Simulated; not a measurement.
# What a change does: single-point calculation on AlN

System: AlN (P1, 4 atoms in the cell).
Method of the first run: DFT PBE, scalar-relativistic, plane waves, PAW, no spin polarisation.

The structure derives from an entry of the Crystallography Open Database. Text and figures count atoms from 1; the logs count them from 0 in places.

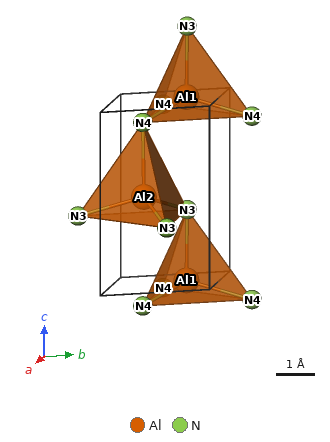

Fig. 1: The structure as given in the input (polyhedral view of the cell of the calculation, seen slightly off an axis; polyhedra are completed across the faces of the cell; atoms are numbered from 1 in the order of the input). An atom can appear more than once, as a periodic image.

**Input, the first run**
```yaml
crystal:
  lattice:
    - [3.1110021516, 0.0, 0.0]
    - [-1.5555010758, 2.6942068945, 0.0]
    - [0.0, 0.0, 4.978]
  atoms:
    - { symbol: Al, position: [0.3172574938, 0.6616665852, -0.0067688768] }
    - { symbol: Al, position: [0.6695472561, 0.3374501769, 0.4946692515] }
    - { symbol: "N", position: [0.3352791861, 0.671439505, 0.3805626799] }
    - { symbol: "N", position: [0.6779160639, 0.3294437329, 0.9015369454] }
basis:
  ecutwfc: 420
kpoints:
  mp_grid: { grid: [12, 12, 6] }
hamiltonian:
  xc: pbe
scf:
  occupations: { method: gaussian, width: 0.05 }
output:
  forces: true
  stress: true
  eigenvalues: true
```

Command:
```bash
dft run input.yaml --threads 2 --pin off --max-ram 5120MiB --backend cpu --events-out ev --progress --plain --runs-dir out
```

Hardware: 2 threads of Arm Neoverse V2, 24 GiB of memory available, shared host.

**Output, shortened to warnings, some set-up lines, iterations and results (the first run)**
```
Basis set: ecut = 420 eV, 809 PW (Γ), exchange–correlation on 48×48×72 points (8 copies of the dense FFT grid, shifted against one another)
Symmetry: 1 space group operations
k-points: 436 of 864 (time reversal used)
Initial density: superposition of atomic densities (neutral atoms: chi_scale 0, normalization atom), corrected by the library's trained network
[...]
SCF iter   1: F=—  HF=-1848.306299 eV  |F-HF|=—  |Δ(HF+E_count)|=         —  Δρ=1.02e-3  dr2=3.02e-4  ethr=1.77e-3  ⟨swp⟩=5.6  Hψ=34295  notcnv=0
SCF iter   2: F=—  HF=-1848.306608 eV  |F-HF|=—  |Δ(HF+E_count)|=   3.09e-4  Δρ=4.81e-4  dr2=4.70e-5  ethr=1.89e-6  ⟨swp⟩=2.4  Hψ=11611  notcnv=0
SCF iter   3: F=—  HF=-1848.306507 eV  |F-HF|=—  |Δ(HF+E_count)|=   1.01e-4  Δρ=1.27e-4  dr2=9.06e-6  ethr=2.94e-7  ⟨swp⟩=2.0  Hψ=7843  notcnv=0
SCF iter   4: F=—  HF=-1848.306510 eV  |F-HF|=—  |Δ(HF+E_count)|=   3.09e-6  Δρ=3.31e-5  dr2=2.42e-7  ethr=5.66e-8  ⟨swp⟩=2.1  Hψ=7619  notcnv=0
SCF iter   5: F=-1848.306510 eV  HF=-1848.306510 eV  |F-HF|=1.64e-8  |Δ(HF+E_count)|=   3.51e-7  Δρ=7.88e-6  dr2=1.37e-8  ethr=1.51e-9  ⟨swp⟩=2.1  Hψ=8056  notcnv=0
SCF iter   6: F=-1848.306510 eV  HF=-1848.306510 eV  |F-HF|=2.97e-10  |Δ(HF+E_count)|=   2.00e-8  Δρ=1.03e-6  dr2=1.87e-10  ethr=8.59e-11  ⟨swp⟩=1.9  Hψ=16401  notcnv=0
SCF 1 converged in 6 iterations: F = -1848.306510 eV  dr2 = 1.87e-10
SCF converged after 6 iterations
Free energy (F): -1848.306510 eV
Harris-Foulkes:  -1848.306510 eV  (|F-HF|=2.97e-10)
Internal energy: -1848.306510 eV  (E = F + TS)
E sigma→0 (E₀):  -1848.306510 eV
Fermi energy:    9.365086 eV
--- Per-component energies (eV) ---
  E_band       = 30.646485
  E_kinetic    = 319.319135
  E_local      = -449.756414  (includes V_loc(G=0)·N_el)
  E_nonlocal   = 111.037990
  E_hartree    = 156.374974
  E_xc         = -203.805890
  E_vxc        = -216.093675  (∫ρ·V_xc dr)
  E_paw        = -1190.398950  (= ΣΔE_a)
  E_vpaw       = -46.610742  (= ΣTr[D̂ρ^β])
  E_aug_tail   = 0.000196  (compensation charges beyond the density's cutoff)
  E_ewald      = -591.077551
  E_smearing   = -0.000000  (= −TS)
  E_closure    = -0.000000  (closes the sum)
  Σ components = -1848.306510   (vs F -1848.306510, Δ=0.00e0)
--- Forces (eV/Å), atoms counted from 1 ---
  atom   1  Al     1.57591528     0.33291555     1.02400832
  atom   2  Al    -0.01762616    -0.02865828     0.47430414
  atom   3  N      0.02919100    -0.07963494     0.47074867
  atom   4  N     -1.58748521    -0.22462250    -1.96906769
  max |Σ_I F_I| component: 6.56e-6 eV/Å
--- Stress (GPa, compression-positive) ---
        8.619308       4.623922       1.619802
        4.623891       8.111417       0.493054
        1.619773       0.493049      -0.918419
  P = ⅓ Tr σ = 5.2708 GPa (52.708 kbar)
```

For the second run the input was changed thus:
```diff
-    - { symbol: Al, position: [0.3172574938, 0.6616665852, -0.0067688768] }
-    - { symbol: Al, position: [0.6695472561, 0.3374501769, 0.4946692515] }
-    - { symbol: "N", position: [0.3352791861, 0.671439505, 0.3805626799] }
-    - { symbol: "N", position: [0.6779160639, 0.3294437329, 0.9015369454] }
+    - { symbol: Al, position: [0.3532985532, 0.6927060005, -0.0088109062] }
+    - { symbol: Al, position: [0.6707423312, 0.3590164226, 0.494208344] }
+    - { symbol: "N", position: [0.2975609111, 0.642532941, 0.3979932121] }
+    - { symbol: "N", position: [0.6783982045, 0.3057446359, 0.8866093501] }
```

Predict how the results change.

With the same functional and potentials, the second run lies 83.5 meV per atom higher. The gap on the mesh goes from 3.92 to 3.79 eV. The pressure goes from 5.27 to 8.06 GPa. The largest force goes from 2.539 to 3.399 eV/Å. The number of SCF iterations is the same.

**Output, shortened to warnings, some set-up lines, iterations and results (the second run)**
```
Basis set: ecut = 420 eV, 809 PW (Γ), exchange–correlation on 48×48×72 points (8 copies of the dense FFT grid, shifted against one another)
Symmetry: 1 space group operations
k-points: 436 of 864 (time reversal used)
Initial density: superposition of atomic densities (neutral atoms: chi_scale 0, normalization atom), corrected by the library's trained network
[...]
SCF iter   1: F=—  HF=-1847.972135 eV  |F-HF|=—  |Δ(HF+E_count)|=         —  Δρ=1.14e-3  dr2=3.02e-4  ethr=1.77e-3  ⟨swp⟩=5.5  Hψ=34101  notcnv=0
SCF iter   2: F=—  HF=-1847.972537 eV  |F-HF|=—  |Δ(HF+E_count)|=   4.01e-4  Δρ=5.31e-4  dr2=5.35e-5  ethr=1.89e-6  ⟨swp⟩=2.5  Hψ=11745  notcnv=0
SCF iter   3: F=—  HF=-1847.972444 eV  |F-HF|=—  |Δ(HF+E_count)|=   9.28e-5  Δρ=7.84e-5  dr2=2.02e-6  ethr=3.35e-7  ⟨swp⟩=2.4  Hψ=8931  notcnv=0
SCF iter   4: F=—  HF=-1847.972446 eV  |F-HF|=—  |Δ(HF+E_count)|=   1.62e-6  Δρ=2.67e-5  dr2=3.85e-7  ethr=1.26e-8  ⟨swp⟩=2.0  Hψ=7841  notcnv=0
SCF iter   5: F=-1847.972446 eV  HF=-1847.972446 eV  |F-HF|=1.34e-8  |Δ(HF+E_count)|=   7.75e-8  Δρ=7.72e-6  dr2=1.48e-8  ethr=2.40e-9  ⟨swp⟩=2.1  Hψ=7583  notcnv=0
SCF iter   6: F=-1847.972446 eV  HF=-1847.972446 eV  |F-HF|=9.04e-10  |Δ(HF+E_count)|=   1.69e-8  Δρ=1.93e-6  dr2=7.64e-10  ethr=9.22e-11  ⟨swp⟩=2.0  Hψ=16196  notcnv=0
SCF 1 converged in 6 iterations: F = -1847.972446 eV  dr2 = 7.64e-10
SCF converged after 6 iterations
Free energy (F): -1847.972446 eV
Harris-Foulkes:  -1847.972446 eV  (|F-HF|=9.04e-10)
Internal energy: -1847.972446 eV  (E = F + TS)
E sigma→0 (E₀):  -1847.972446 eV
Fermi energy:    9.394803 eV
--- Per-component energies (eV) ---
  E_band       = 30.538794
  E_kinetic    = 319.862077
  E_local      = -451.021589  (includes V_loc(G=0)·N_el)
  E_nonlocal   = 111.425774
  E_hartree    = 156.624269
  E_xc         = -203.888931
  E_vxc        = -216.182784  (∫ρ·V_xc dr)
  E_paw        = -1190.574891  (= ΣΔE_a)
  E_vpaw       = -46.793540  (= ΣTr[D̂ρ^β])
  E_aug_tail   = 0.000194  (compensation charges beyond the density's cutoff)
  E_ewald      = -590.399348
  E_smearing   = -0.000000  (= −TS)
  E_closure    = -0.000000  (closes the sum)
  Σ components = -1847.972446   (vs F -1847.972446, Δ=0.00e0)
--- Forces (eV/Å), atoms counted from 1 ---
  atom   1  Al     0.25591587    -3.12385883     1.31506181
  atom   2  Al    -1.01744775    -2.07780419     1.05753661
  atom   3  N      1.50100403     2.08359031    -1.70160714
  atom   4  N     -0.73946706     3.11807993    -0.67100642
  max |Σ_I F_I| component: 1.51e-5 eV/Å
--- Stress (GPa, compression-positive) ---
       11.102079       5.771251      -1.412909
        5.771207      14.079835      -5.946748
       -1.412869      -5.946636      -1.014304
  P = ⅓ Tr σ = 8.0559 GPa (80.559 kbar)
```

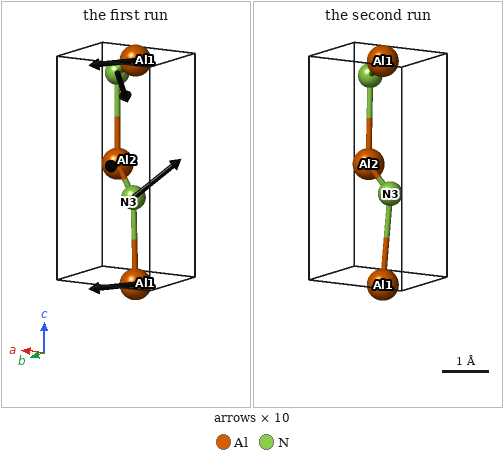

Fig. 2: The two input geometries at one scale (ball-and-stick view of the cell of the calculation, seen at an oblique angle). The black arrows on the first give the shifts of the atoms relative to the cell, with their mean removed, magnified 10 times. The largest move is that of an N atom, 0.14 Å. By element the largest moves are N 0.14 Å, Al 0.11 Å. (The mean shift of all atoms is removed.) The lattice vectors keep their values. Among the contacts that change: Al–N 1.858 → 1.733 Å, Al–N 1.881 → 1.758 Å, Al–N 1.782 → 1.898 Å, Al–N 1.882 → 1.989 Å.

**The two runs side by side**

| quantity | the first run | the second run |
| --- | --- | --- |
| outcome | converged | converged |
| free energy per atom (eV) | −462.0766 | −461.9931 |
| gap on the mesh (eV) | 3.92 | 3.79 |
| pressure (GPa) | 5.27 | 8.06 |
| largest force (eV/Å) | 2.539 | 3.399 |
| SCF iterations | 6 | 6 |
| irreducible k-points | 436 | 436 |
| plane waves at Γ | 809 | 809 |
| wall time (shared host) | 8.3 s | 8.5 s |
